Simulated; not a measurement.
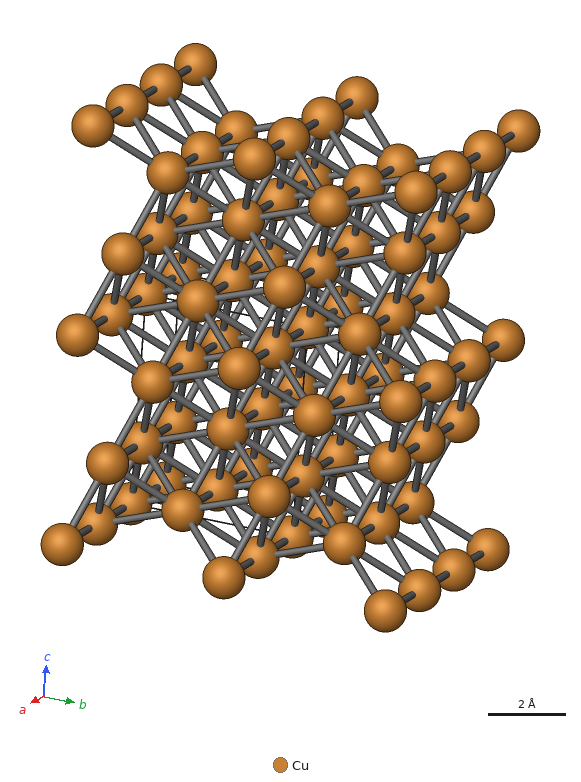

The input geometry (ball-and-stick view of the reduced cell, repeated 3 × 2 × 2, seen slightly off an axis). Near neighbours in the crystal (not all of them lie inside the picture): Cu has 12 Cu at 2.45 to 2.59 Å.

## Cu: geometry relaxation (part 1 of 2)

System: Cu (5 atoms in the cell).
Method: DFT PBE, scalar-relativistic, plane waves, PAW, no spin polarisation.

The structure derives from an entry of the Crystallography Open Database. It belongs to a series of runs on one base structure; here: film's bulk on the substrate's plane, third vector and atoms relaxed.

## The input
```yaml
crystal:
  lattice:
    - [5.4697624338, 0.0, 0.0]
    - [0.0, 5.4697624338, 0.0]
    - [-1.6409287301, -0.5469762434, 1.9226496972]
  atoms:
    - { symbol: Cu, position: [0.0, 0.0, 0.0] }
    - { symbol: Cu, position: [0.2, 0.4, 0.0] }
    - { symbol: Cu, position: [0.4, 0.8, 0.0] }
    - { symbol: Cu, position: [0.6, 0.2, 0.0] }
    - { symbol: Cu, position: [0.8, 0.6, 0.0] }
basis:
  ecutwfc: 420
kpoints:
  mp_grid: { grid: [7, 7, 18] }
hamiltonian:
  xc: pbe
scf:
  occupations: { method: gaussian, width: 0.1 }
output:
  forces: true
  stress: true
  eigenvalues: true
relax:
  adjacent_minimum: "off"
  f_tol: 0.01
  max_steps: 50
  cell: { fix: [a, b, gamma], stress_tol: 0.1 }
```

Run on 4 threads of AMD EPYC (Zen 3), 192 GiB of memory available, shared host.

Command:
```bash
dft run input.yaml --threads 4 --pin off --max-ram 10240MiB --backend cpu --events-out ev --progress --plain --runs-dir out
```

## Log
```
Engine: dft, x86_64-unknown-linux-gnu
Pseudopotentials: kind: paw
Pseudopotential: Cu, paw, valence charge 19, recommended cutoff 420 eV (normal), Cu.paw
Functional definition: PBE
  parameter kappa = 0.804
  parameter beta = 0.06672455060314922
  exchange = pbe_x(kappa = kappa, mu = beta*pi^2/3)
  correlation = pbe_c(beta = beta)
Crystal: 5 atoms, lattice volume = 57.522 Å³
Basis set: ecut = 420 eV, 1137 PW (Γ), exchange–correlation on 80×80×36 points (8 copies of the dense FFT grid, shifted against one another)
Bands: 57, of which v1, the nominal top of the filled ones, is band 48 counted from 1 (47 counted from 0)
Symmetry: 10 space group operations
Space group: I4/mmm (ITA 139), of the structure as read, at distance tolerance 3.9e-5 Å
k-points: 442 of 882
Non-local potential: Cu, projectors of the file, l = 0: 3, l = 1: 2, l = 2: 3, l = 3: 1
PAW form: soft (Blöchl's): semilocal exchange-correlation on the pseudo side does not see the compensation charge
PAW one-centre angular grid: Cu, 590 points (default); XC on 64 Gauss nodes
Initial density: superposition of atomic densities (neutral atoms: chi_scale 0, normalization atom), corrected by the library's trained network
Initial wavefunctions: pseudopotential atomic-orbital guess
Functional: x = pbe(κ = 0.804, μ = 0.2195149727645171), c = pbe(β = 0.06672455060314922)
SCF iter   1: F=—  HF=-33125.732464 eV  |F-HF|=—  |Δ(HF+E_count)|=         —  Δρ=1.17e-3  dr2=3.56e-4  ethr=1.77e-3  ⟨swp⟩=5.1  Hψ=80236  notcnv=0  defer=529
preconditioner: auto → Kerker (q_TF=auto, 2.966 Å⁻¹)  [metal: Δε(μ)=0.008 eV  Ē_g=10.426 eV  σ=0.100 eV  W_gap=0.04  n_scr=20 (ndim 8)  ℏωp=36.3 eV  f_vac=0.000  D(μ)=1.40/eV (n_scr^D=8)]
SCF iter   2: F=—  HF=-33125.732885 eV  |F-HF|=—  |Δ(HF+E_count)|=   4.21e-4  Δρ=5.94e-4  dr2=9.37e-5  ethr=3.75e-7  ⟨swp⟩=2.8  Hψ=56459  notcnv=0  defer=556
SCF iter   3: F=—  HF=-33125.732953 eV  |F-HF|=—  |Δ(HF+E_count)|=   6.76e-5  Δρ=1.35e-4  dr2=7.05e-6  ethr=9.87e-8  ⟨swp⟩=2.1  Hψ=31085  notcnv=0  defer=556
SCF iter   4: F=—  HF=-33125.732955 eV  |F-HF|=—  |Δ(HF+E_count)|=   1.85e-6  Δρ=3.47e-5  dr2=3.97e-7  ethr=7.42e-9  ⟨swp⟩=2.0  Hψ=33556  notcnv=0  defer=556
SCF iter   5: F=—  HF=-33125.732955 eV  |F-HF|=—  |Δ(HF+E_count)|=   1.17e-7  Δρ=2.18e-5  dr2=1.52e-7  ethr=4.18e-10  ⟨swp⟩=2.6  Hψ=39674  notcnv=0  defer=556
SCF iter   6: F=-33125.732955 eV  HF=-33125.732955 eV  |F-HF|=2.63e-8  |Δ(HF+E_count)|=   1.43e-8  Δρ=7.66e-6  dr2=1.87e-8  ethr=1.05e-10  ⟨swp⟩=7.5  Hψ=106832  notcnv=0
SCF 1 converged in 6 iterations: F = -33125.732955 eV  dr2 = 1.87e-8
  greatest PAW one-centre occupation: 1.000 electrons in one spin orbital (limit 2), on the Cu atom at site 4 (counted from 0), in its partial waves of l = 0
relax step   1: F+E_penalty+E_count = -33125.73295502 eV  Δ(F+E_penalty+E_count) = +0.000e0 eV  max|allowed force component| = 1.981e-26 eV/Å  Δτ_max = 0.0000 Å  P = +6.560 GPa  Ω = 57.522 Å³  fix = [a, b, gamma]  reactions: a +9.899, b +9.651 GPa; gamma -0.043 GPa/rad  (6 SCF iters, dr2 threshold 1.00e-7 eV, accepted)
Crystal: 5 atoms, lattice volume = 57.537 Å³
Initial density: handed on by an earlier stage of this run
Initial wavefunctions: those handed on with the density
iter 1 solved again at ethr=5.10e-9 eV; its pass at ethr=3.10e-3 eV (dr2=4.84e-6 eV) is discarded
SCF iter   1: F=—  HF=-33125.733004 eV  |F-HF|=—  |Δ(HF+E_count)|=         —  Δρ=1.09e-4  dr2=3.93e-6  ethr=5.10e-9  ⟨swp⟩=2.3  Hψ=96054  notcnv=0
preconditioner: auto → Kerker (q_TF=auto, 2.966 Å⁻¹)  [metal: Δε(μ)=0.010 eV  Ē_g=10.422 eV  σ=0.100 eV  W_gap=0.06  n_scr=20 (ndim 8)  ℏωp=36.3 eV  f_vac=0.000  D(μ)=1.40/eV (n_scr^D=8)]
SCF iter   2: F=—  HF=-33125.733003 eV  |F-HF|=—  |Δ(HF+E_count)|=   7.21e-7  Δρ=3.00e-5  dr2=2.94e-7  ethr=4.13e-9  ⟨swp⟩=2.0  Hψ=34635  notcnv=0
iter 3 did not close the SCF: its close was put off for the readings that it lacked (scf_convergence_deferred on its scf_iter line)
SCF iter   3: F=-33125.733003 eV  HF=-33125.733003 eV  |F-HF|=9.40e-8  |Δ(HF+E_count)|=   1.04e-7  Δρ=1.95e-5  dr2=1.57e-7  ethr=3.09e-10  ⟨swp⟩=2.1  Hψ=37751  notcnv=0
iter 4 did not close the SCF: its close was put off for the readings that it lacked (scf_convergence_deferred on its scf_iter line)
SCF iter   4: F=-33125.733003 eV  HF=-33125.733003 eV  |F-HF|=4.35e-9  |Δ(HF+E_count)|=   1.54e-8  Δρ=4.67e-6  dr2=6.31e-9  ethr=1.66e-10  ⟨swp⟩=2.0  Hψ=32303  notcnv=0
iter 5 did not close the SCF: its close was put off for the readings that it lacked (scf_convergence_deferred on its scf_iter line)
SCF iter   5: F=-33125.733003 eV  HF=-33125.733003 eV  |F-HF|=2.26e-10  |Δ(HF+E_count)|=   5.38e-9  Δρ=1.12e-6  dr2=4.02e-10  ethr=6.65e-12  ⟨swp⟩=2.0  Hψ=37405  notcnv=0
SCF iter   6: F=-33125.733003 eV  HF=-33125.733003 eV  |F-HF|=7.28e-12  |Δ(HF+E_count)|=  2.76e-10  Δρ=3.34e-7  dr2=5.28e-11  ethr=1.00e-12  ⟨swp⟩=1.9  Hψ=66506  notcnv=0
SCF 2 converged in 6 iterations: F = -33125.733003 eV  dr2 = 5.28e-11
relax step   2: F+E_penalty+E_count = -33125.73300316 eV  Δ(F+E_penalty+E_count) = -4.814e-5 eV  max|allowed force component| = 1.666e-28 eV/Å  Δτ_max = 0.0000 Å  P = +6.521 GPa  Ω = 57.537 Å³  energy of the carried Pulay correction = -1.098e-5 eV  fix = [a, b, gamma]  reactions: a +9.866, b +9.618 GPa; gamma -0.042 GPa/rad  (6 SCF iters, dr2 threshold 1.83e-7 eV, accepted)
Crystal: 5 atoms, lattice volume = 57.558 Å³
iter 1 solved again at ethr=1.13e-8 eV; its pass at ethr=3.10e-3 eV (dr2=1.07e-5 eV) is discarded
SCF iter   1: F=—  HF=-33125.733028 eV  |F-HF|=—  |Δ(HF+E_count)|=         —  Δρ=1.59e-4  dr2=8.17e-6  ethr=1.13e-8  ⟨swp⟩=3.0  Hψ=103950  notcnv=0
preconditioner: auto → Kerker (q_TF=auto, 2.966 Å⁻¹)  [metal: Δε(μ)=0.006 eV  Ē_g=10.418 eV  σ=0.100 eV  W_gap=0.04  n_scr=20 (ndim 8)  ℏωp=36.3 eV  f_vac=0.000  D(μ)=1.40/eV (n_scr^D=8)]
SCF iter   2: F=—  HF=-33125.733027 eV  |F-HF|=—  |Δ(HF+E_count)|=   1.55e-6  Δρ=5.12e-5  dr2=7.93e-7  ethr=8.60e-9  ⟨swp⟩=2.1  Hψ=33076  notcnv=0
SCF iter   3: F=—  HF=-33125.733026 eV  |F-HF|=—  |Δ(HF+E_count)|=   2.37e-7  Δρ=2.97e-5  dr2=3.53e-7  ethr=8.35e-10  ⟨swp⟩=2.3  Hψ=37060  notcnv=0
iter 4 did not close the SCF: its close was put off for the readings that it lacked (scf_convergence_deferred on its scf_iter line)
SCF iter   4: F=-33125.733026 eV  HF=-33125.733026 eV  |F-HF|=1.01e-8  |Δ(HF+E_count)|=   2.28e-8  Δρ=7.31e-6  dr2=1.63e-8  ethr=3.71e-10  ⟨swp⟩=2.0  Hψ=32044  notcnv=0
iter 5 did not close the SCF: its close was put off for the readings that it lacked (scf_convergence_deferred on its scf_iter line)
SCF iter   5: F=-33125.733026 eV  HF=-33125.733026 eV  |F-HF|=5.38e-10  |Δ(HF+E_count)|=   1.24e-8  Δρ=1.58e-6  dr2=8.60e-10  ethr=1.71e-11  ⟨swp⟩=2.0  Hψ=37440  notcnv=0
SCF iter   6: F=-33125.733026 eV  HF=-33125.733026 eV  |F-HF|=2.91e-11  |Δ(HF+E_count)|=  7.71e-10  Δρ=5.29e-7  dr2=1.35e-10  ethr=1.00e-12  ⟨swp⟩=1.8  Hψ=66952  notcnv=0
SCF 3 converged in 6 iterations: F = -33125.733026 eV  dr2 = 1.35e-10
relax step   3: F+E_penalty+E_count = -33125.73302636 eV  Δ(F+E_penalty+E_count) = -2.320e-5 eV  max|allowed force component| = 5.321e-27 eV/Å  Δτ_max = 0.0000 Å  P = +6.463 GPa  Ω = 57.558 Å³  energy of the carried Pulay correction = -2.747e-5 eV  fix = [a, b, gamma]  reactions: a +9.817, b +9.569 GPa; gamma -0.042 GPa/rad  (6 SCF iters, dr2 threshold 7.21e-8 eV, accepted)
Initial wavefunctions: pseudopotential atomic-orbital guess (no wavefunctions were taken with the density)
iter 1 solved again at ethr=1.09e-9 eV; its pass at ethr=3.10e-3 eV (dr2=1.03e-6 eV) is discarded
SCF iter   1: F=—  HF=-33125.733055 eV  |F-HF|=—  |Δ(HF+E_count)|=         —  Δρ=4.13e-6  dr2=1.60e-9  ethr=1.09e-9  ⟨swp⟩=4.1  Hψ=169996  notcnv=0
preconditioner: auto → Kerker (q_TF=auto, 2.966 Å⁻¹)  [metal: Δε(μ)=0.006 eV  Ē_g=10.417 eV  σ=0.100 eV  W_gap=0.03  n_scr=20 (ndim 8)  ℏωp=36.3 eV  f_vac=0.000  D(μ)=1.40/eV (n_scr^D=8)]
SCF iter   2: F=—  HF=-33125.733055 eV  |F-HF|=—  |Δ(HF+E_count)|=   2.25e-7  Δρ=2.54e-6  dr2=1.06e-9  ethr=1.69e-12  ⟨swp⟩=2.1  Hψ=46306  notcnv=0
iter 3 did not close the SCF: its close was put off for the readings that it lacked (scf_convergence_deferred on its scf_iter line)
SCF iter   3: F=-33125.733055 eV  HF=-33125.733055 eV  |F-HF|=5.09e-11  |Δ(HF+E_count)|=  7.64e-10  Δρ=5.21e-7  dr2=3.71e-11  ethr=1.11e-12  ⟨swp⟩=2.1  Hψ=31449  notcnv=0
iter 4 did not close the SCF: its close was put off for the readings that it lacked (scf_convergence_deferred on its scf_iter line)
SCF iter   4: F=-33125.733055 eV  HF=-33125.733055 eV  |F-HF|=7.28e-12  |Δ(HF+E_count)|=  1.46e-11  Δρ=1.60e-7  dr2=1.28e-11  ethr=1.00e-12  ⟨swp⟩=1.0  Hψ=25194  notcnv=0
iter 5 did not close the SCF: its close was put off for the readings that it lacked (scf_convergence_deferred on its scf_iter line)
SCF iter   5: F=-33125.733055 eV  HF=-33125.733055 eV  |F-HF|=7.28e-12  |Δ(HF+E_count)|=  7.28e-12  Δρ=8.18e-8  dr2=1.98e-12  ethr=1.00e-12  ⟨swp⟩=1.0  Hψ=25194  notcnv=0
iter 6 did not close the SCF: its close was put off for the readings that it lacked (scf_convergence_deferred on its scf_iter line)
SCF iter   6: F=-33125.733055 eV  HF=-33125.733055 eV  |F-HF|=0.00e0  |Δ(HF+E_count)|=  7.28e-12  Δρ=2.72e-8  dr2=2.89e-13  ethr=1.00e-12  ⟨swp⟩=1.0  Hψ=25194  notcnv=0
SCF iter   7: F=-33125.733055 eV  HF=-33125.733055 eV  |F-HF|=0.00e0  |Δ(HF+E_count)|=    0.00e0  Δρ=9.86e-9  dr2=3.90e-14  ethr=1.00e-12  ⟨swp⟩=1.3  Hψ=54083  notcnv=0
SCF 4 converged in 7 iterations: F = -33125.733055 eV  dr2 = 3.90e-14
relax step   4: F+E_penalty+E_count = -33125.73305496 eV  Δ(F+E_penalty+E_count) = -2.860e-5 eV  max|allowed force component| = 4.483e-28 eV/Å  Δτ_max = 0.0000 Å  P = +6.462 GPa  Ω = 57.558 Å³  fix = [a, b, gamma]  reactions: a +9.816, b +9.569 GPa; gamma -0.042 GPa/rad  stress off target by 3.78e-3 GPa on what of the cell is left free  SCF on the basis re-selected at this cell (its energy is not comparable with the rows above)  (7 SCF iters)
```

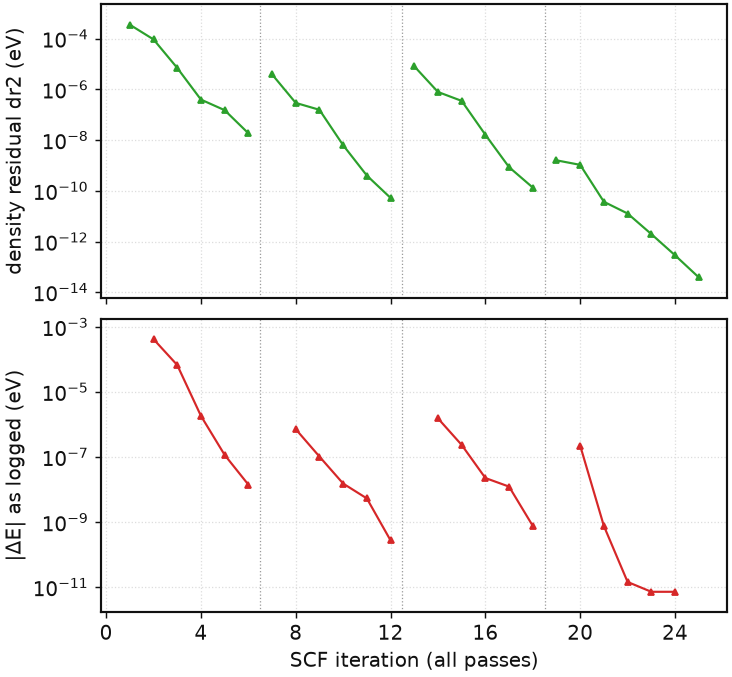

Convergence of the self-consistent field: density residual dr2 and size of the energy change against the SCF iteration. The dotted lines part the SCF passes of the relaxation: geometry steps, rejected trials and re-solves on a re-selected basis. The passes take 6, 6, 6 and 7 iterations.

Run time: the PBE cell relaxation behind this (5 atoms in its input) took 2.5 min on 4 threads of AMD EPYC 7R43 (Zen 3). The machine was shared, so the time is rough. The program was a development build.
